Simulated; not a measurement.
# Electron–phonon scattering in LaPt2 (Fd-3m)

How good a conductor is LaPt2 (Fd-3m) when only phonons scatter, and how much computing does the answer need?

Method: DFT PBEsol, scalar-relativistic, plane waves, PAW; PAW set soft_1.

## Step 1: The starting structure

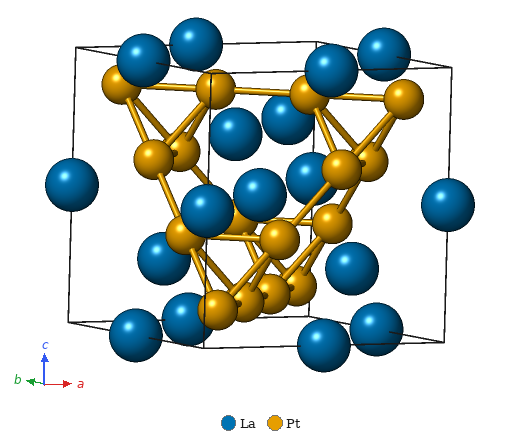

Start, viewed slightly off an axis; lanthanum blue, platinum orange. This picture shows the conventional cell, with its axes. Some periodic images of atoms are drawn too.

## Step 2: Relaxation

Lattice constant and positions set the bands and the force constants, so the cell is relaxed first.

Input file input.yaml:

```yaml
crystal:
  lattice:
    - [0.0, 3.887, 3.887]
    - [3.887, 0.0, 3.887]
    - [3.887, 3.887, 0.0]
  atoms:
    - { symbol: La, position: [0.0, 0.0, 0.0] }
    - { symbol: La, position: [0.25, 0.25, 0.25] }
    - { symbol: Pt, position: [0.625, 0.625, 0.625] }
    - { symbol: Pt, position: [0.125, 0.625, 0.625] }
    - { symbol: Pt, position: [0.625, 0.625, 0.125] }
    - { symbol: Pt, position: [0.625, 0.125, 0.625] }
kpoints:
  mp_grid: { grid: [6, 6, 6] }
hamiltonian:
  xc: pbesol
  pseudopotentials: { kind: paw, paw: { folder: soft_1 }, xc_functional: pbe }
scf:
  occupations: { method: gaussian, width: 0.1 }
output:
  forces: true
  stress: true
  eigenvalues: true
relax:
  adjacent_minimum: "off"
  f_tol: 0.005
  max_steps: 80
  cell: { stress_tol: 0.05 }
```

Command:

```sh
> dft run input.yaml --threads 8 --pin off --max-ram 20480MiB --backend cpu --events-out ev --progress --plain --runs-dir out
```

Numbers of over 12 decimals in the logs are rounded to 6 here.

The program printed:

```text
Engine: dft, aarch64-unknown-linux-gnu
Pseudopotentials: kind: paw
Pseudopotential: La, paw, valence charge 11, recommended cutoff 420 eV (normal), soft_1/La.paw
Pseudopotential: Pt, paw, valence charge 18, recommended cutoff 420 eV (normal), soft_1/Pt.paw
Functional definition: PBEsol
  exchange = pbesol_x
  correlation = pbesol_c
Crystal: 6 atoms, lattice volume = 117.456 Å³
Basis set: ecut = 420 eV, 2277 PW (Γ), exchange–correlation on 80×80×80 points (8 copies of the dense FFT grid, shifted against one another)
Bands: 57, of which v1, the nominal top of the filled ones, is band 47 counted from 1 (46 counted from 0)
Symmetry: 48 space group operations
Space group: Fd-3m (ITA 227), of the structure as read, at distance tolerance 4.9e-5 Å
k-points: 16 of 216
Non-local potential: La, projectors of the file, l = 0: 3, l = 1: 2, l = 2: 2, l = 3: 3
Non-local potential: Pt, projectors of the file, l = 0: 3, l = 1: 2, l = 2: 2, l = 3: 1
PAW form: soft (Blöchl's): semilocal exchange-correlation on the pseudo side does not see the compensation charge
PAW frozen core: La, regenerated for the run's functional, and the local potential with it (the file was generated under x = pbe(κ = 0.804, μ = 0.219515), c = pbe(β = 0.066725))
PAW frozen core: Pt, regenerated for the run's functional, and the local potential with it (the file was generated under x = pbe(κ = 0.804, μ = 0.219515), c = pbe(β = 0.066725))
PAW one-centre angular grid: La, 590 points (default); XC on 64 Gauss nodes
PAW one-centre angular grid: Pt, 590 points (default); XC on 64 Gauss nodes
Initial density: superposition of atomic densities (chi_scale 0.1, normalization cell, long waves kept (reshape's long-wave potential 0.00 eV rms))
Initial wavefunctions: pseudopotential atomic-orbital guess
Functional: x = pbesol(κ = 0.804, μ = 0.123457), c = pbesol(β = 0.046)
SCF iter   1: F=—  HF=-61913.730421 eV  |F-HF|=—  |Δ(HF+E_count)|=         —  Δρ=7.04e-1  dr2=1.28e3  ethr=3.10e-3  ⟨swp⟩=4.6  Hψ=3483  notcnv=0
preconditioner: auto → Kerker (q_TF=auto, 2.629 Å⁻¹)  [metal: Δε(μ)=0.016 eV  Ē_g=5.476 eV  σ=0.100 eV  W_gap=0.09  n_scr=26 (ndim 8)  ℏωp=26.1 eV  f_vac=0.000  D(μ)=41.64/eV (n_scr^D=964)]
SCF iter   2: F=—  HF=-61877.286560 eV  |F-HF|=—  |Δ(HF+E_count)|=    3.64e1  Δρ=2.73e-1  dr2=1.69e2  ethr=3.10e-3  ⟨swp⟩=3.9  Hψ=2463  notcnv=0
SCF iter   3: F=—  HF=-61872.736780 eV  |F-HF|=—  |Δ(HF+E_count)|=    4.55e0  Δρ=1.07e-1  dr2=2.29e1  ethr=3.10e-3  ⟨swp⟩=5.2  Hψ=2331  notcnv=0  defer=1
SCF iter   4: F=—  HF=-61871.448943 eV  |F-HF|=—  |Δ(HF+E_count)|=    1.29e0  Δρ=3.99e-2  dr2=2.75e0  ethr=3.10e-3  ⟨swp⟩=6.4  Hψ=2325  notcnv=0  defer=6
SCF iter   5: F=—  HF=-61871.092616 eV  |F-HF|=—  |Δ(HF+E_count)|=   3.56e-1  Δρ=2.05e-2  dr2=7.40e-1  ethr=2.93e-3  ⟨swp⟩=5.5  Hψ=1689  notcnv=0  defer=31
SCF iter   6: F=—  HF=-61870.930377 eV  |F-HF|=—  |Δ(HF+E_count)|=   1.62e-1  Δρ=5.73e-3  dr2=6.24e-2  ethr=7.88e-4  ⟨swp⟩=7.7  Hψ=2187  notcnv=0  defer=46
SCF iter   7: F=—  HF=-61870.915693 eV  |F-HF|=—  |Δ(HF+E_count)|=   1.47e-2  Δρ=1.23e-3  dr2=2.59e-3  ethr=6.64e-5  ⟨swp⟩=5.8  Hψ=1859  notcnv=0  defer=53
SCF iter   8: F=—  HF=-61870.914981 eV  |F-HF|=—  |Δ(HF+E_count)|=   7.12e-4  Δρ=3.08e-4  dr2=1.35e-4  ethr=2.76e-6  ⟨swp⟩=3.8  Hψ=1828  notcnv=0  defer=54
SCF iter   9: F=—  HF=-61870.914933 eV  |F-HF|=—  |Δ(HF+E_count)|=   4.76e-5  Δρ=3.80e-5  dr2=1.63e-6  ethr=1.44e-7  ⟨swp⟩=2.2  Hψ=1479  notcnv=0  defer=53
SCF iter  10: F=—  HF=-61870.914938 eV  |F-HF|=—  |Δ(HF+E_count)|=   4.52e-6  Δρ=1.07e-5  dr2=2.95e-7  ethr=1.74e-9  ⟨swp⟩=2.4  Hψ=1693  notcnv=0  defer=53
SCF iter  11: F=—  HF=-61870.914938 eV  |F-HF|=—  |Δ(HF+E_count)|=   1.81e-8  Δρ=8.31e-6  dr2=1.58e-7  ethr=1.06e-10  ⟨swp⟩=19.1  Hψ=5820  notcnv=0
SCF iter  12: F=-61870.914938 eV  HF=-61870.914938 eV  |F-HF|=1.02e-8  |Δ(HF+E_count)|=   3.64e-8  Δρ=2.20e-6  dr2=1.04e-8  ethr=1.06e-10  ⟨swp⟩=6.2  Hψ=3474  notcnv=0
SCF 1 converged in 12 iterations: F = -61870.914938 eV  dr2 = 1.04e-8
  greatest PAW one-centre occupation: 1.000 electrons in one spin orbital (limit 2), on the Pt atom at site 5 (counted from 0), in its partial waves of l = 0
relax step   1: F+E_penalty+E_count = -61870.91493757 eV  Δ(F+E_penalty+E_count) = +0.000e0 eV  max|allowed force component| = 2.024e-18 eV/Å  Δτ_max = 0.0000 Å  P = -1.752 GPa  Ω = 117.456 Å³  (12 SCF iters, dr2 threshold 1.00e-7 eV, accepted)
Crystal: 6 atoms, lattice volume = 113.781 Å³
Basis set: ecut = 420 eV, 2229 PW (Γ), exchange–correlation on 80×80×80 points (8 copies of the dense FFT grid, shifted against one another)
Initial density: handed on by an earlier stage of this run
Initial wavefunctions: those handed on with the density
iter 1 solved again at ethr=2.75e-4 eV; its pass at ethr=3.10e-3 eV (dr2=2.58e-1 eV) is discarded
SCF iter   1: F=—  HF=-61870.936647 eV  |F-HF|=—  |Δ(HF+E_count)|=         —  Δρ=9.09e-3  dr2=2.58e-1  ethr=2.75e-4  ⟨swp⟩=1.1  Hψ=4951  notcnv=0
preconditioner: auto → Kerker (q_TF=auto, 2.643 Å⁻¹)  [metal: Δε(μ)=0.102 eV  Ē_g=7.773 eV  σ=0.100 eV  W_gap=0.45  n_scr=26 (ndim 8)  ℏωp=26.5 eV  f_vac=0.000  D(μ)=1.93/eV (n_scr^D=14)]
SCF iter   2: F=—  HF=-61870.900197 eV  |F-HF|=—  |Δ(HF+E_count)|=   3.64e-2  Δρ=2.55e-3  dr2=1.01e-2  ethr=2.75e-4  ⟨swp⟩=3.6  Hψ=1512  notcnv=0  defer=1
SCF iter   3: F=—  HF=-61870.898502 eV  |F-HF|=—  |Δ(HF+E_count)|=   1.69e-3  Δρ=1.45e-3  dr2=3.92e-3  ethr=1.07e-5  ⟨swp⟩=2.0  Hψ=1405  notcnv=0  defer=1
SCF iter   4: F=—  HF=-61870.897325 eV  |F-HF|=—  |Δ(HF+E_count)|=   1.18e-3  Δρ=2.53e-4  dr2=1.49e-4  ethr=4.17e-6  ⟨swp⟩=2.2  Hψ=1523  notcnv=0  defer=1
SCF iter   5: F=—  HF=-61870.897314 eV  |F-HF|=—  |Δ(HF+E_count)|=   1.09e-5  Δρ=6.72e-5  dr2=5.06e-6  ethr=1.59e-7  ⟨swp⟩=2.0  Hψ=1514  notcnv=0  defer=1
SCF iter   6: F=-61870.897312 eV  HF=-61870.897313 eV  |F-HF|=4.51e-8  |Δ(HF+E_count)|=   1.10e-6  Δρ=1.13e-5  dr2=1.14e-7  ethr=6.38e-10  ⟨swp⟩=10.8  Hψ=4918  notcnv=0
SCF 2 converged in 6 iterations: F = -61870.897312 eV  dr2 = 1.14e-7
relax step   2: F+E_penalty+E_count = -61870.89731250 eV  Δ(F+E_penalty+E_count) = +1.763e-2 eV  max|allowed force component| = 1.253e-17 eV/Å  Δτ_max = 0.0000 Å  P = +3.542 GPa  Ω = 113.781 Å³  energy of the carried Pulay correction = +9.297e-4 eV  (6 SCF iters, dr2 threshold 6.00e-7 eV, rejected (line search))
Crystal: 6 atoms, lattice volume = 116.214 Å³
iter 1 solved again at ethr=1.41e-4 eV; its pass at ethr=3.10e-3 eV (dr2=1.33e-1 eV) is discarded
SCF iter   1: F=—  HF=-61870.941756 eV  |F-HF|=—  |Δ(HF+E_count)|=         —  Δρ=6.61e-3  dr2=1.38e-1  ethr=1.41e-4  ⟨swp⟩=1.4  Hψ=4600  notcnv=0
preconditioner: auto → Kerker (q_TF=auto, 2.634 Å⁻¹)  [metal: Δε(μ)=0.029 eV  Ē_g=7.839 eV  σ=0.100 eV  W_gap=0.16  n_scr=26 (ndim 8)  ℏωp=26.2 eV  f_vac=0.000  D(μ)=3.37/eV (n_scr^D=14)]
SCF iter   2: F=—  HF=-61870.923942 eV  |F-HF|=—  |Δ(HF+E_count)|=   1.78e-2  Δρ=1.96e-3  dr2=4.04e-3  ethr=1.41e-4  ⟨swp⟩=3.3  Hψ=1426  notcnv=0
SCF iter   3: F=—  HF=-61870.922993 eV  |F-HF|=—  |Δ(HF+E_count)|=   9.48e-4  Δρ=1.02e-3  dr2=2.05e-3  ethr=4.29e-6  ⟨swp⟩=2.2  Hψ=1422  notcnv=0  defer=1
SCF iter   4: F=—  HF=-61870.922411 eV  |F-HF|=—  |Δ(HF+E_count)|=   5.82e-4  Δρ=1.90e-4  dr2=8.59e-5  ethr=2.19e-6  ⟨swp⟩=2.0  Hψ=1314  notcnv=0  defer=1
SCF iter   5: F=—  HF=-61870.922409 eV  |F-HF|=—  |Δ(HF+E_count)|=   2.70e-6  Δρ=4.85e-5  dr2=2.40e-6  ethr=9.14e-8  ⟨swp⟩=2.0  Hψ=1595  notcnv=0  defer=1
SCF iter   6: F=—  HF=-61870.922404 eV  |F-HF|=—  |Δ(HF+E_count)|=   4.52e-6  Δρ=7.09e-6  dr2=5.05e-8  ethr=2.55e-9  ⟨swp⟩=2.1  Hψ=1623  notcnv=0  defer=1
SCF iter   7: F=—  HF=-61870.922404 eV  |F-HF|=—  |Δ(HF+E_count)|=   2.42e-9  Δρ=2.29e-6  dr2=6.54e-9  ethr=5.37e-11  ⟨swp⟩=2.6  Hψ=1751  notcnv=0  defer=1
SCF iter   8: F=—  HF=-61870.922404 eV  |F-HF|=—  |Δ(HF+E_count)|=  3.57e-10  Δρ=7.96e-7  dr2=7.81e-10  ethr=6.95e-12  ⟨swp⟩=2.1  Hψ=1493  notcnv=0  defer=1
SCF iter   9: F=-61870.922404 eV  HF=-61870.922404 eV  |F-HF|=7.28e-12  |Δ(HF+E_count)|=  1.60e-10  Δρ=1.01e-7  dr2=7.96e-12  ethr=1.00e-12  ⟨swp⟩=6.7  Hψ=4715  notcnv=0
SCF 3 converged in 9 iterations: F = -61870.922404 eV  dr2 = 7.96e-12
  greatest PAW one-centre occupation: 1.000 electrons in one spin orbital (limit 2), on the Pt atom at site 3 (counted from 0), in its partial waves of l = 0
relax step   3: F+E_penalty+E_count = -61870.92240427 eV  Δ(F+E_penalty+E_count) = -7.467e-3 eV  max|allowed force component| = 2.872e-17 eV/Å  Δτ_max = 0.0000 Å  P = -0.076 GPa  Ω = 116.214 Å³  energy of the carried Pulay correction = +3.110e-4 eV  (9 SCF iters, accepted)
[...]
relax step   4: F+E_penalty+E_count = -61870.92243095 eV  Δ(F+E_penalty+E_count) = -2.668e-5 eV  max|allowed force component| = 3.257e-17 eV/Å  Δτ_max = 0.0000 Å  P = -0.000 GPa  Ω = 116.159 Å³  energy of the carried Pulay correction = +3.247e-4 eV  (5 SCF iters, dr2 threshold 1.45e-8 eV, accepted)
Initial wavefunctions: pseudopotential atomic-orbital guess (no wavefunctions were taken with the density)
iter 1 solved again at ethr=1.53e-7 eV; its pass at ethr=3.10e-3 eV (dr2=1.44e-4 eV) is discarded
SCF iter   1: F=—  HF=-61870.922053 eV  |F-HF|=—  |Δ(HF+E_count)|=         —  Δρ=2.47e-5  dr2=1.30e-7  ethr=1.53e-7  ⟨swp⟩=3.6  Hψ=6716  notcnv=0
preconditioner: auto → Kerker (q_TF=auto, 2.634 Å⁻¹)  [metal: Δε(μ)=0.046 eV  Ē_g=7.772 eV  σ=0.100 eV  W_gap=0.25  n_scr=26 (ndim 8)  ℏωp=26.2 eV  f_vac=0.000  D(μ)=2.81/eV (n_scr^D=14)]
SCF iter   2: F=—  HF=-61870.922054 eV  |F-HF|=—  |Δ(HF+E_count)|=   1.04e-6  Δρ=1.28e-5  dr2=3.63e-8  ethr=1.39e-10  ⟨swp⟩=3.0  Hψ=2075  notcnv=0
SCF iter   3: F=—  HF=-61870.922054 eV  |F-HF|=—  |Δ(HF+E_count)|=   8.61e-9  Δρ=2.33e-6  dr2=5.37e-9  ethr=3.86e-11  ⟨swp⟩=2.0  Hψ=1648  notcnv=0
SCF iter   4: F=—  HF=-61870.922054 eV  |F-HF|=—  |Δ(HF+E_count)|=  4.37e-10  Δρ=4.16e-7  dr2=6.76e-11  ethr=5.71e-12  ⟨swp⟩=2.1  Hψ=1313  notcnv=0
SCF iter   5: F=-61870.922054 eV  HF=-61870.922054 eV  |F-HF|=7.28e-12  |Δ(HF+E_count)|=  3.64e-11  Δρ=1.03e-7  dr2=1.60e-11  ethr=1.00e-12  ⟨swp⟩=8.4  Hψ=3971  notcnv=0
SCF 5 converged in 5 iterations: F = -61870.922054 eV  dr2 = 1.60e-11
relax step   5: F+E_penalty+E_count = -61870.92205412 eV  Δ(F+E_penalty+E_count) = +3.768e-4 eV  max|allowed force component| = 3.229e-17 eV/Å  Δτ_max = 0.0000 Å  P = +0.003 GPa  Ω = 116.159 Å³  stress off target by 3.29e-3 GPa  SCF on the basis re-selected at this cell (its energy is not comparable with the rows above)  (5 SCF iters)
basis re-selected at this cell: Δ(F+E_penalty+E_count) = +3.768e-4 eV, ΔP = +0.004 GPa vs the last step (what re-selecting the basis moved, of the pressure what is left beyond the Pulay correction that the steps carried, after the strain that the cell walked since its last selection, with what the two solves' SCF thresholds leave and, on support functions, any second-order correction that the steps lacked; it is no m [...]
SCF converged after 5 iterations
Free energy (F): -61870.922054 eV
Harris-Foulkes:  -61870.922054 eV  (|F-HF|=7.28e-12)
Internal energy: -61870.908007 eV  (E = F + TS)
E sigma→0 (E₀):  -61870.915031 eV
Entropy (-TS):   -0.014047 eV (-2.341 meV/atom)
Fermi energy:    19.502107 eV
--- Per-component energies (eV) ---
  E_band       = -724.043136
  E_kinetic    = 2766.805883
  E_local      = -8500.890092  (includes V_loc(G=0)·N_el)
  E_nonlocal   = 1005.275401
  E_hartree    = 3409.362412
  E_xc         = -1213.395984
  E_vxc        = -1380.449802  (∫ρ·V_xc dr)
  E_paw        = -48043.242751  (= ΣΔE_a)
  E_vpaw       = -1433.514218  (= ΣTr[D̂ρ^β])
  E_aug_tail   = 0.004554  (compensation charges beyond the density's cutoff)
  E_ewald      = -11296.313627
  E_core_change = 1.486197  (= ΣΔE_core)
  E_smearing   = -0.014047  (= −TS)
  E_closure    = -0.000000  (closes the sum)
  Σ components = -61870.922054   (vs F -61870.922054, Δ=0.00e0)
--- Forces (eV/Å), atoms counted from 1 ---
  atom   1  La     0.00000000    -0.00000000    -0.00000000
  atom   2  La    -0.00000000     0.00000000     0.00000000
  atom   3  Pt     0.00000000    -0.00000000    -0.00000000
  atom   4  Pt     0.00000000     0.00000000    -0.00000000
  atom   5  Pt     0.00000000    -0.00000000    -0.00000000
  atom   6  Pt     0.00000000    -0.00000000     0.00000000
  max |Σ_I F_I| component: 1.73e-18 eV/Å
--- Stress (GPa, compression-positive) ---
        0.003286       0.000000       0.000000
        0.000000       0.003286       0.000000
        0.000000       0.000000       0.003286
  P = ⅓ Tr σ = 0.0033 GPa (0.033 kbar)
--- Band table (eV; the first three rows and the last of 16) ---
  k-point 0: bands = [... 43 lower, 17.8726, 19.5078, 19.5078, 19.5078, 19.5935, 19.6572, 19.6572, 19.6572, ... 6 higher]
  k-point 1: bands = [... 43 lower, 18.1410, 18.3956, 19.0533, 19.0533, 19.1642, 19.6571, 20.2084, 20.2084, ... 6 higher]
  k-point 2: bands = [... 43 lower, 17.7365, 17.7365, 19.2789, 19.5417, 19.5417, 19.6568, 20.4492, 20.4492, ... 6 higher]
  k-point 15: bands = [... 43 lower, 17.1600, 17.8447, 17.8447, 19.5734, 19.5734, 20.6395, 20.6395, 20.9954, ... 6 higher]
--- Relaxed structure (4 steps of the walk, 3 accepted, 1 SCFs on fresh bases) ---
  F+E_penalty+E_count = -61870.92205412 eV   max|allowed force component| = 3.229e-17 eV/Å   (the final SCF, on the basis selected at the relaxed cell)
  cell:  # Å, volume = 116.1592 Å³
    - [0, 3.872647, 3.872647]
    - [3.872647, 0, 3.872647]
    - [3.872647, 3.872647, 0]
  atoms:
    - { symbol: La, position: [0, 0, 0] }
    - { symbol: La, position: [0.250000, 0.250000, 0.250000] }
    - { symbol: Pt, position: [0.625, 0.625, 0.625] }
    - { symbol: Pt, position: [0.125, 0.625, 0.625] }
    - { symbol: Pt, position: [0.625, 0.625, 0.125] }
    - { symbol: Pt, position: [0.625, 0.125, 0.625] }
```

The job ended after 8 s (8 threads of Arm Neoverse V1, shared host; peak memory 0.67 GiB; 53 s of CPU time).

The steps of the relaxation:

| step | energy less that of the first step (eV) | largest force component (eV/Å) | pressure (GPa) | volume (Å³) |
| --- | --- | --- | --- | --- |
| 1 | 0.0000 | 0.0000 | -1.75 | 117.46 |
| 2 | 0.0176 | 0.0000 | 3.54 | 113.78 |
| 3 | -0.0075 | 0.0000 | -0.08 | 116.21 |
| 4 | -0.0075 | 0.0000 | 0.00 | 116.16 |
| 5* | -0.0071 | 0.0000 | 0.00 | 116.16 |

Relaxation steps marked * repeat the geometry before them on a plane-wave basis chosen anew for their cell, so energy and pressure can jump there. Relaxation step 2 was tried and not accepted.

Forces are held to the 48 operations that the run works with; a distortion that breaks them can't arise in this run.

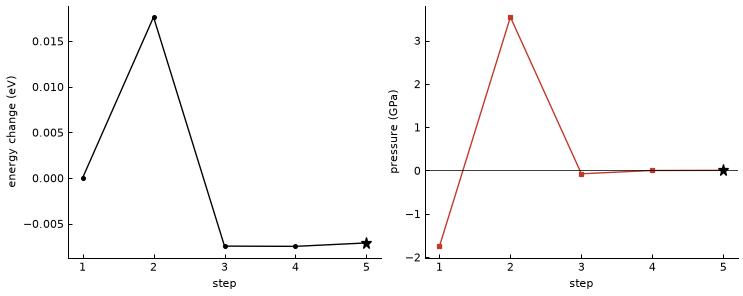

Energy and pressure along the relaxation. Stars mark steps on a basis chosen anew.

| conventional cell, symmetrised | before | after | change |
| --- | --- | --- | --- |
| a (Å) | 7.774 | 7.745 | -0.4 % |
| b (Å) | 7.774 | 7.745 | -0.4 % |
| c (Å) | 7.774 | 7.745 | -0.4 % |
| volume (Å³/atom) | 19.58 | 19.36 | -1.1 % |

Final coordinates:

```xyz
6
Lattice="0.0000 3.8726 3.8726 3.8726 0.0000 3.8726 3.8726 3.8726 0.0000" Properties=species:S:1:pos:R:3 pbc="T T T"
La    0.0000    0.0000    0.0000
La    1.9363    1.9363    1.9363
Pt    4.8408    4.8408    4.8408
Pt    4.8408    2.9045    2.9045
Pt    2.9045    2.9045    4.8408
Pt    2.9045    4.8408    2.9045
```

This step gave:

```
pressure          : 0.003286 GPa
volume per atom   : 19.36 Å³/atom
metallic on mesh  : yes
gap on the k-mesh : 0 eV
```

The largest force is now zero by symmetry and the largest stress component 0.0033 GPa, small enough for phonons.

[end of part 1 of 3]

[Logs are printed without paths, hosts, clocks, repeated set-up lines and the standing remarks that a program may print on its own settings, such as how far it seeks lower states.]

[Hosts, paths, dates, database ids (printed as entryN), source tags and the programs' standing remarks are cut or masked in the printed files.]
